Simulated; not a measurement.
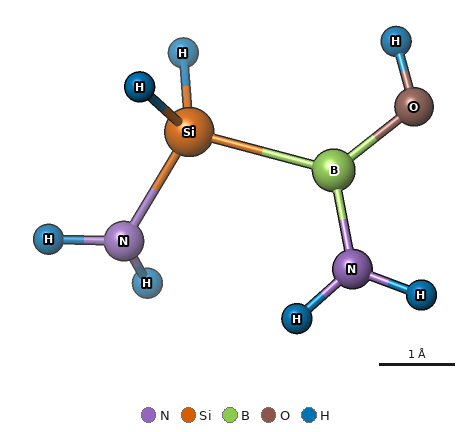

Figure 1. The input geometry (ball-and-stick view, seen at a tilt). Bond lengths as drawn: B–N 1.40 Å, B–O 1.38 Å, B–Si 2.03 Å, H–N 1.00 to 1.01 Å, H–O 0.96 Å, H–Si 1.49 to 1.50 Å and N–Si 1.74 Å.

Molecular dynamics of BSiN₂H₇O (part 1 of 2)

BSiN₂H₇O, SMILES N[SiH2]B(N)O, computed with RKS BLYP-d3bj/6-31G*.

The geometry comes from this level: PBE0-D4/def2-TZVP.

Input file
```yaml
crystal:
  periodic: [false, false, false]
  atoms:
    - {symbol: N, position_ang: [-1.926884, 0.068208, -0.175817]}
    - {symbol: Si, position_ang: [-0.610667, 0.023682, 0.955873]}
    - {symbol: B, position_ang: [1.114564, -0.023670, -0.112566]}
    - {symbol: N, position_ang: [1.037759, -0.481430, -1.432202]}
    - {symbol: O, position_ang: [2.345431, 0.365000, 0.361852]}
    - {symbol: H, position_ang: [-2.858280, -0.128107, 0.157482]}
    - {symbol: H, position_ang: [-1.954691, 0.831335, -0.835315]}
    - {symbol: H, position_ang: [-0.587586, 1.151745, 1.949564]}
    - {symbol: H, position_ang: [-0.814856, -1.206309, 1.775537]}
    - {symbol: H, position_ang: [1.839786, -0.551502, -2.037852]}
    - {symbol: H, position_ang: [0.174478, -0.807638, -1.829474]}
    - {symbol: H, position_ang: [2.317847, 0.703586, 1.256920]}
basis:
  gaussian: {orbitals: "6-31G*"}
hamiltonian: {xc: {name: BLYP}, dispersion: d3bj}
md: {timestep: 2 fs, n_steps: 50, ensemble: nvt_nose_hoover, temperature: 1500, initial_velocities: maxwell_boltzmann, seed: 851}
```

Run as:
```bash
dft run in.yaml --threads 4 --pin off --events-out ev --progress --plain --max-ram 10444MiB
```

Log
```
Functional definition: BLYP
  name "BLYP"
  cite "Becke, Phys. Rev. A 38, 3098 (1988) doi:10.1103/PhysRevA.38.3098"
  cite "Lee, Yang & Parr, Phys. Rev. B 37, 785 (1988) doi:10.1103/PhysRevB.37.785"
  parameter beta = 0.0042
  parameter a = 0.04918
  parameter b = 0.132
  parameter c = 0.2533
  parameter d = 0.349
  exchange = b88_x(beta = beta)
  correlation = lyp_c(a = a, b = b, c = c, d = d)
1158 factors; their error is unknown
mean field evaluation 1: about -13677.0887 eV, gradient 9.7e1 eV
mean field evaluation 2: about -13625.3773 eV, gradient 1.7e2 eV
mean field evaluation 4: about -13694.5247 eV, gradient 1.3e1 eV
mean field evaluation 8: about -13694.8646 eV, gradient 1.5e-1 eV
mean field evaluation 16: about -13694.7909 eV, gradient 4.6e-4 eV
mean field -13694.79085620 eV, -503.2742813026 hartree, gradient 3.5e-5 eV, S^2 0.000000; 0 other end points of the search recorded, 0 dependent functions left out
the calculation of the forces begins
reference -13694.79117078 eV, -503.2742928633 hartree; 24, 24 occupied and 69, 69 virtual orbitals, 1158 factors
md step     0: t =     0.00 fs  T =  1500.0 K  F+E_penalty+E_count = -13695.29884729 eV  E_kin = 1.938900 eV  conserved = -13693.35994731 eV  (29 SCF iters)
these checks for a lower state are left out or cut short: starts, cluster_reference, orbital_swaps, neighbouring_geometries, increment
1158 factors; their error is unknown
mean field -13694.16854012 eV, -503.2514116085 hartree, gradient 1.9e-5 eV, S^2 0.000000; 0 other end points of the search recorded, 0 dependent functions left out
the calculation of the forces begins
reference -13694.16885670 eV, -503.2514232428 hartree; 24, 24 occupied and 69, 69 virtual orbitals, 1158 factors
md step     1: t =     2.00 fs  T =  1199.4 K  F+E_penalty+E_count = -13694.67490218 eV  E_kin = 1.550282 eV  conserved = -13693.12465150 eV  (29 SCF iters, 7 dispersion substeps)
[... from here on the SCF iterations and repeated set-up lines of each step are left out, up to the last step ...]
md step     2: t =     4.00 fs  T =   896.0 K  F+E_penalty+E_count = -13694.34902984 eV  E_kin = 1.158117 eV  conserved = -13693.19117638 eV  (30 SCF iters, 7 dispersion substeps)
md step     3: t =     6.00 fs  T =   506.3 K  F+E_penalty+E_count = -13693.74197418 eV  E_kin = 0.654407 eV  conserved = -13693.08826528 eV  (30 SCF iters, 7 dispersion substeps)
md step     4: t =     8.00 fs  T =   773.3 K  F+E_penalty+E_count = -13694.23250335 eV  E_kin = 0.999582 eV  conserved = -13693.23446327 eV  (30 SCF iters, 7 dispersion substeps)
md step     5: t =    10.00 fs  T =   698.9 K  F+E_penalty+E_count = -13693.99998770 eV  E_kin = 0.903423 eV  conserved = -13693.09944082 eV  (31 SCF iters, 7 dispersion substeps)
md step     6: t =    12.00 fs  T =   727.5 K  F+E_penalty+E_count = -13694.18630214 eV  E_kin = 0.940394 eV  conserved = -13693.25047549 eV  (29 SCF iters, 7 dispersion substeps)
md step     7: t =    14.00 fs  T =   692.5 K  F+E_penalty+E_count = -13694.05646069 eV  E_kin = 0.895141 eV  conserved = -13693.16795177 eV  (28 SCF iters, 7 dispersion substeps)
md step     8: t =    16.00 fs  T =   889.1 K  F+E_penalty+E_count = -13694.34698302 eV  E_kin = 1.149258 eV  conserved = -13693.20710312 eV  (30 SCF iters, 7 dispersion substeps)
md step     9: t =    18.00 fs  T =   966.4 K  F+E_penalty+E_count = -13694.47557499 eV  E_kin = 1.249128 eV  conserved = -13693.23944808 eV  (30 SCF iters, 7 dispersion substeps)
md step    10: t =    20.00 fs  T =   787.2 K  F+E_penalty+E_count = -13694.12155259 eV  E_kin = 1.017471 eV  conserved = -13693.12084662 eV  (30 SCF iters, 7 dispersion substeps)
md step    11: t =    22.00 fs  T =   767.0 K  F+E_penalty+E_count = -13694.16545483 eV  E_kin = 0.991426 eV  conserved = -13693.19452220 eV  (29 SCF iters, 7 dispersion substeps)
md step    12: t =    24.00 fs  T =   561.8 K  F+E_penalty+E_count = -13693.83663507 eV  E_kin = 0.726166 eV  conserved = -13693.13449623 eV  (30 SCF iters, 7 dispersion substeps)
md step    13: t =    26.00 fs  T =   569.8 K  F+E_penalty+E_count = -13693.88360363 eV  E_kin = 0.736559 eV  conserved = -13693.17446362 eV  (30 SCF iters, 7 dispersion substeps)
md step    14: t =    28.00 fs  T =   529.4 K  F+E_penalty+E_count = -13693.79977834 eV  E_kin = 0.684357 eV  conserved = -13693.14650263 eV  (30 SCF iters, 7 dispersion substeps)
md step    15: t =    30.00 fs  T =   771.5 K  F+E_penalty+E_count = -13694.13711067 eV  E_kin = 0.997208 eV  conserved = -13693.17577991 eV  (29 SCF iters, 7 dispersion substeps)
md step    16: t =    32.00 fs  T =  1014.4 K  F+E_penalty+E_count = -13694.46453454 eV  E_kin = 1.311199 eV  conserved = -13693.19626918 eV  (31 SCF iters, 7 dispersion substeps)
md step    17: t =    34.00 fs  T =   903.4 K  F+E_penalty+E_count = -13694.25968038 eV  E_kin = 1.167714 eV  conserved = -13693.14284936 eV  (31 SCF iters, 7 dispersion substeps)
md step    18: t =    36.00 fs  T =   883.1 K  F+E_penalty+E_count = -13694.27973596 eV  E_kin = 1.141522 eV  conserved = -13693.19690644 eV  (31 SCF iters, 7 dispersion substeps)
md step    19: t =    38.00 fs  T =   848.2 K  F+E_penalty+E_count = -13694.14870495 eV  E_kin = 1.096423 eV  conserved = -13693.11895357 eV  (29 SCF iters, 7 dispersion substeps)
md step    20: t =    40.00 fs  T =  1062.2 K  F+E_penalty+E_count = -13694.53706936 eV  E_kin = 1.372943 eV  conserved = -13693.24007147 eV  (29 SCF iters, 7 dispersion substeps)
md step    21: t =    42.00 fs  T =   952.4 K  F+E_penalty+E_count = -13694.33287279 eV  E_kin = 1.231062 eV  conserved = -13693.18790689 eV  (30 SCF iters, 7 dispersion substeps)
md step    22: t =    44.00 fs  T =   854.5 K  F+E_penalty+E_count = -13694.16665902 eV  E_kin = 1.104558 eV  conserved = -13693.15769286 eV  (29 SCF iters, 7 dispersion substeps)
md step    23: t =    46.00 fs  T =   790.6 K  F+E_penalty+E_count = -13694.09985771 eV  E_kin = 1.021906 eV  conserved = -13693.18260075 eV  (29 SCF iters, 7 dispersion substeps)
md step    24: t =    48.00 fs  T =   698.4 K  F+E_penalty+E_count = -13693.91850782 eV  E_kin = 0.902813 eV  conserved = -13693.12894992 eV  (29 SCF iters, 7 dispersion substeps)
md step    25: t =    50.00 fs  T =   735.5 K  F+E_penalty+E_count = -13693.98926116 eV  E_kin = 0.950660 eV  conserved = -13693.16058296 eV  (30 SCF iters, 7 dispersion substeps)
md step    26: t =    52.00 fs  T =   625.8 K  F+E_penalty+E_count = -13693.73429865 eV  E_kin = 0.808848 eV  conserved = -13693.05611685 eV  (29 SCF iters, 7 dispersion substeps)
md step    27: t =    54.00 fs  T =   871.7 K  F+E_penalty+E_count = -13694.16758510 eV  E_kin = 1.126728 eV  conserved = -13693.18157186 eV  (29 SCF iters, 7 dispersion substeps)
md step    28: t =    56.00 fs  T =   876.0 K  F+E_penalty+E_count = -13694.03815419 eV  E_kin = 1.132267 eV  conserved = -13693.05876279 eV  (29 SCF iters, 7 dispersion substeps)
md step    29: t =    58.00 fs  T =   970.2 K  F+E_penalty+E_count = -13694.24544950 eV  E_kin = 1.254084 eV  conserved = -13693.15753007 eV  (29 SCF iters, 7 dispersion substeps)
md step    30: t =    60.00 fs  T =   747.5 K  F+E_penalty+E_count = -13693.83630322 eV  E_kin = 0.966228 eV  conserved = -13693.04897187 eV  (30 SCF iters, 7 dispersion substeps)
md step    31: t =    62.00 fs  T =   838.2 K  F+E_penalty+E_count = -13694.01509340 eV  E_kin = 1.083473 eV  conserved = -13693.12270708 eV  (29 SCF iters, 7 dispersion substeps)
md step    32: t =    64.00 fs  T =   946.5 K  F+E_penalty+E_count = -13694.14171636 eV  E_kin = 1.223488 eV  conserved = -13693.12346959 eV  (30 SCF iters, 7 dispersion substeps)
md step    33: t =    66.00 fs  T =   906.7 K  F+E_penalty+E_count = -13694.09782323 eV  E_kin = 1.171968 eV  conserved = -13693.14617693 eV  (30 SCF iters, 7 dispersion substeps)
md step    34: t =    68.00 fs  T =   739.5 K  F+E_penalty+E_count = -13693.83635270 eV  E_kin = 0.955827 eV  conserved = -13693.11459399 eV  (31 SCF iters, 7 dispersion substeps)
md step    35: t =    70.00 fs  T =   690.2 K  F+E_penalty+E_count = -13693.75950556 eV  E_kin = 0.892214 eV  conserved = -13693.11366690 eV  (31 SCF iters, 7 dispersion substeps)
md step    36: t =    72.00 fs  T =   924.7 K  F+E_penalty+E_count = -13694.05420123 eV  E_kin = 1.195267 eV  conserved = -13693.11963622 eV  (30 SCF iters, 7 dispersion substeps)
md step    37: t =    74.00 fs  T =  1175.9 K  F+E_penalty+E_count = -13694.47226191 eV  E_kin = 1.519948 eV  conserved = -13693.23201772 eV  (30 SCF iters, 7 dispersion substeps)
md step    38: t =    76.00 fs  T =  1016.0 K  F+E_penalty+E_count = -13694.12924077 eV  E_kin = 1.313327 eV  conserved = -13693.11566592 eV  (29 SCF iters, 7 dispersion substeps)
md step    39: t =    78.00 fs  T =   832.7 K  F+E_penalty+E_count = -13693.88070391 eV  E_kin = 1.076307 eV  conserved = -13693.12129193 eV  (30 SCF iters, 7 dispersion substeps)
md step    40: t =    80.00 fs  T =   679.3 K  F+E_penalty+E_count = -13693.63385778 eV  E_kin = 0.878045 eV  conserved = -13693.08699330 eV  (31 SCF iters, 7 dispersion substeps)
md step    41: t =    82.00 fs  T =   880.8 K  F+E_penalty+E_count = -13693.90869930 eV  E_kin = 1.138521 eV  conserved = -13693.11641697 eV  (31 SCF iters, 7 dispersion substeps)
md step    42: t =    84.00 fs  T =   912.9 K  F+E_penalty+E_count = -13693.93627528 eV  E_kin = 1.180064 eV  conserved = -13693.12001347 eV  (30 SCF iters, 7 dispersion substeps)
md step    43: t =    86.00 fs  T =   863.3 K  F+E_penalty+E_count = -13693.85022238 eV  E_kin = 1.115901 eV  conserved = -13693.11571156 eV  (30 SCF iters, 7 dispersion substeps)
md step    44: t =    88.00 fs  T =   916.5 K  F+E_penalty+E_count = -13693.89282152 eV  E_kin = 1.184604 eV  conserved = -13693.10741205 eV  (30 SCF iters, 7 dispersion substeps)
md step    45: t =    90.00 fs  T =   978.9 K  F+E_penalty+E_count = -13693.92069552 eV  E_kin = 1.265337 eV  conserved = -13693.07364863 eV  (31 SCF iters, 7 dispersion substeps)
md step    46: t =    92.00 fs  T =  1222.2 K  F+E_penalty+E_count = -13694.32299952 eV  E_kin = 1.579830 eV  conserved = -13693.18368272 eV  (30 SCF iters, 7 dispersion substeps)
md step    47: t =    94.00 fs  T =  1152.7 K  F+E_penalty+E_count = -13694.06823007 eV  E_kin = 1.489982 eV  conserved = -13693.04262689 eV  (30 SCF iters, 7 dispersion substeps)
md step    48: t =    96.00 fs  T =  1149.4 K  F+E_penalty+E_count = -13694.18370411 eV  E_kin = 1.485720 eV  conserved = -13693.18534874 eV  (29 SCF iters, 7 dispersion substeps)
md step    49: t =    98.00 fs  T =   699.1 K  F+E_penalty+E_count = -13693.45448266 eV  E_kin = 0.903703 eV  conserved = -13693.05651562 eV  (30 SCF iters, 7 dispersion substeps)
these checks for a lower state are left out or cut short: starts, cluster_reference, orbital_swaps, neighbouring_geometries, increment
1158 factors; their error is unknown
mean field -13692.87762916 eV, -503.2039715058 hartree, gradient 9.8e-6 eV, S^2 0.000000; 0 other end points of the search recorded, 0 dependent functions left out
the calculation of the forces begins
reference -13692.87794940 eV, -503.2039832746 hartree; 24, 24 occupied and 69, 69 virtual orbitals, 1158 factors
1158 factors; their error is unknown
mean field evaluation 416: about -13692.3874 eV, gradient 1.7e1 eV
mean field -13692.87762916 eV, -503.2039715058 hartree, gradient 1.3e-5 eV, S^2 0.000000; 1 other end points of the search recorded, 0 dependent functions left out
the calculation of the forces begins
reference -13692.87794940 eV, -503.2039832746 hartree; 24, 24 occupied and 69, 69 virtual orbitals, 1158 factors
md step    50: t =   100.00 fs  T =   610.8 K  F+E_penalty+E_count = -13693.35985548 eV  E_kin = 0.789546 eV  conserved = -13693.08911697 eV  (31 SCF iters, 7 dispersion substeps)
```

Time and hardware: the run behind this (12 atoms in its input) took 21 s (wall time) on 4 threads of AMD EPYC 9R45. The host was shared with other jobs. The program was a development build.
